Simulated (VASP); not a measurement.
# Rhodium: pressure against volume scale, fitted and tested on a withheld row

System: Rhodium, 1 Rh in the cell, space group Fm-3m. From the study “Rhodium: structure and properties in VASP”.

Method: r2SCAN with rVV10; plane waves and PAW (Rh_pv) (VASP 6.6.1). Settings shared by all rows: PAW datasets (Rh_pv), PAW release PBE 64, 12×12×12 k-mesh, ENCUT 400 eV, ISMEAR 1, SIGMA 0.2 eV. Spin-orbit coupling is left out; it would split some degenerate bands. All values are for a static lattice at zero temperature.

Results; the value marked ? is withheld:

| volume scale | pressure (GPa) |
| --- | --- |
| 0.94 | 21.47 |
| 0.96 | 13.39 |
| 0.98 | 6.23 |
| 1 | -0.10 |
| 1.02 | -5.70 |
| 1.04 | -10.64 |
| 1.06 | ? |

Q: Choose a law, fit it, and give the withheld pressure (volume scale = 1.06).

**Law.** The bulk modulus is B = −dP/d ln V, and it changes with volume, so the pressure is fitted as a parabola in u = ln(V/1). In symbols, P = c0 + c1 u + c2 u², with pressure in GPa.

**Fit.** Least squares on 6 rows gives c0 = -0.12083, c1 = -299.045 and c2 = 800.777.

| volume scale | u | computed | fit | computed − fit |
| --- | --- | --- | --- | --- |
| 0.94 | -0.061875 | 21.47 | 21.449 | 0.021 |
| 0.96 | -0.040822 | 13.39 | 13.421 | -0.031 |
| 0.98 | -0.020203 | 6.23 | 6.248 | -0.018 |
| 1 | 0 | -0.10 | -0.121 | 0.021 |
| 1.02 | 0.019803 | -5.70 | -5.729 | 0.029 |
| 1.04 | 0.039221 | -10.64 | -10.618 | -0.022 |

At V = 1, where u = 0, the slope gives B = −dP/d ln V = 299 GPa. The fit crosses zero pressure at u = -4.0e-4, V = 0.9996.

**Prediction.** At volume scale = 1.06, u = 0.058269, so the law predicts -14.827 GPa. The computed value is -14.99 GPa, 0.163 below the prediction (1.1 % of it). The row lies beyond the fitted rows, so this is an extrapolation. The miss is 6.8 times the rms residual of the fit, 0.024.

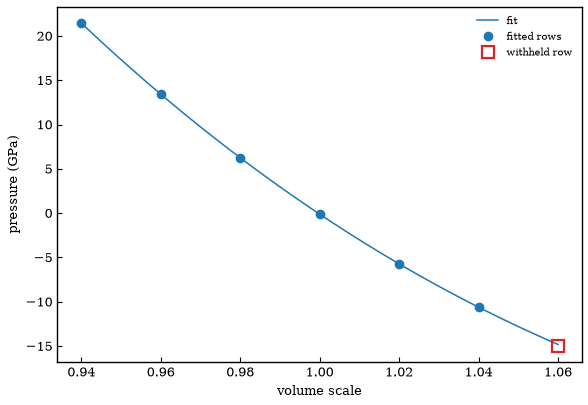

The rows, the fitted law and the withheld row.

Measured cost of this study's runs, whether or not they are used above (VASP, SCF, r2SCAN+rVV10, Rh, 1 atom, k-mesh 12×12×12, cutoff 400 eV): 7 runs, 19 to 22 s each, on 2 MPI ranks of Intel Xeon 6975P-C (Granite Rapids), shared host.

[Hosts, paths, dates, database ids (printed as entryN), source tags and the programs' standing remarks are cut or masked in the printed files.]

[A measured line is paired with the nearest computed mode of its activity, which favours agreement.]

[In band tables of VASP the shares of atoms and orbitals are scaled to a sum of 1 inside the atoms' spheres.]
